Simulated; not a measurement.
# Single-point calculation of CH2NOSn

System: CH2NOSn, multiplicity 2.
Method: UKS CAM-B3LYP-d3bj/def2-SVP.

Some settings of this run were made unusual or wrong on purpose. The geometry comes from this level: PBE0-D4/def2-TZVP. Figures and captions count atoms from 1; the log counts them from 0 in places.

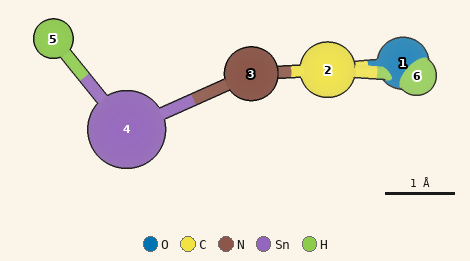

Fig. 1: The structure as given in the input (ball-and-stick view, seen at a tilt; atoms are numbered from 1 in the order of the input). Sticks mark near contacts. Bond lengths as drawn: C–H 1.33 Å, C–N 1.20 Å, C–O 1.17 Å, H–O 0.30 Å, H–Sn 1.72 Å and N–Sn 2.03 Å.

Input:
```yaml
crystal:
  periodic: [false, false, false]
  atoms:
    - {symbol: O, position_ang: [1.570306, -2.129780, 1.227397]}
    - {symbol: C, position_ang: [1.069369, -1.201311, 0.724692]}
    - {symbol: N, position_ang: [0.608561, -0.217302, 0.215729]}
    - {symbol: Sn, position_ang: [-1.068514, 0.526392, -0.649603]}
    - {symbol: H, position_ang: [-0.474584, 1.299081, -2.067108]}
    - {symbol: H, position_ang: [1.570306, -2.129780, 1.527397]}
basis:
  gaussian: {orbitals: def2-SVP, final_grid: {core_spheres: 8, valence_spheres: 7, degree: 23}, point_charges: [{charge: 0.50, position_ang: [6.331, 0.934, 0.325]}]}
magnetization: {spin_polarized: true, initial_magnetization: 1}
hamiltonian: {xc: {name: CAM-B3LYP}, dispersion: d3bj}
output: {forces: true}
```

Command:
```bash
dft run in.yaml --threads 4 --pin off --events-out ev --progress --plain --max-ram 10444MiB
```

The program's output:
```
Functional definition: CAM-B3LYP
  name "CAM-B3LYP"
  cite "Yanai, Tew & Handy, Chem. Phys. Lett. 393, 51 (2004) doi:10.1016/j.cplett.2004.06.011"
  cite "Iikura, Tsuneda, Yanai & Hirao, J. Chem. Phys. 115, 3540 (2001) doi:10.1063/1.1383587"
  cite "Becke, Phys. Rev. A 38, 3098 (1988) doi:10.1103/PhysRevA.38.3098"
  cite "Lee, Yang & Parr, Phys. Rev. B 37, 785 (1988) doi:10.1103/PhysRevB.37.785"
  cite "Vosko, Wilk & Nusair, Can. J. Phys. 58, 1200 (1980) doi:10.1139/p80-159"
  parameter alpha = 0.19
  parameter beta = 0.46
  parameter omega = 0.33/bohr
  parameter ac = 0.81
  # Exact exchange under (alpha + beta erf(omega r))/r, Becke's under what is left of 1/r.
  exchange = (1 - alpha - beta)*b88_x + beta*b88_x_sr(omega) + alpha*exact_x + beta*exact_x_lr(omega)
  correlation = (1 - ac)*vwn5_c + ac*lyp_c
859 factors; integrals over basis functions are off by at most 7.6e-4 eV
217 factors; integrals over basis functions are off by at most 6.3e-6 eV
mean field evaluation 1: about -10314.5905 eV, gradient 5.9e1 eV
mean field evaluation 2: about -10313.2305 eV, gradient 6.1e1 eV
mean field evaluation 4: about -10325.5513 eV, gradient 3.4e0 eV
mean field evaluation 8: about -10325.7741 eV, gradient 2.5e-1 eV
mean field evaluation 16: about -10325.7792 eV, gradient 5.9e-3 eV
mean field -10325.77919675 eV, -379.4653864160 hartree, gradient 6.3e-5 eV, S^2 0.758591; 0 other end points of the search recorded, 0 dependent functions left out
the calculation of the forces begins
reference -10325.77930403 eV, -379.4653903585 hartree; 23, 22 occupied and 55, 56 virtual orbitals, 859 factors
Total energy: -10325.87947648 eV, -379.4690716281 hartree
Atom 0 at     1.570306    -2.129780     1.227397 Å, force     2.423697    -5.179357  -806.039714 eV/Å
Atom 1 at     1.069369    -1.201311     0.724692 Å, force    -4.337564    10.148070    -5.120365 eV/Å
Atom 2 at     0.608561    -0.217302     0.215729 Å, force     3.660488    -4.577208     1.985938 eV/Å
Atom 3 at    -1.068514     0.526392    -0.649603 Å, force    -3.531811     0.946290    -0.566948 eV/Å
Atom 4 at    -0.474584     1.299081    -2.067108 Å, force     0.779294     0.315367    -0.376433 eV/Å
Atom 5 at     1.570306    -2.129780     1.527397 Å, force     0.991579    -1.680803   810.137931 eV/Å
Dipole moment:     0.636660    -0.708801     0.675230 e Å
```

What the run reported:

| quantity | value |
| --- | --- |
| outcome | converged |
| total energy | −10325.8795 eV |
| mean-field energy | −10325.7793 eV |
| dispersion energy | −0.1002 eV |
| ⟨S²⟩ | 0.759 |
| SCF solution under orbital rotations | stable |
| largest force (length of the vector) | 810.140 eV/Å |
| dipole moment | 5.61 D |
| hardware | 4 threads of INTEL XEON PLATINUM @ 2.10GHz, 23 GiB of memory available, shared host |
| wall time | 0.95 s (CPU time 3 s) |
| peak memory | 0.21 GiB |

A setting was made wrong on purpose: two atoms are placed far too close. The run converged all the same; its numbers are those of the faulty input and shouldn't be used.

Hardware: 4 threads of Intel Xeon Platinum 8581C. The machine was shared, and the program was a development build.
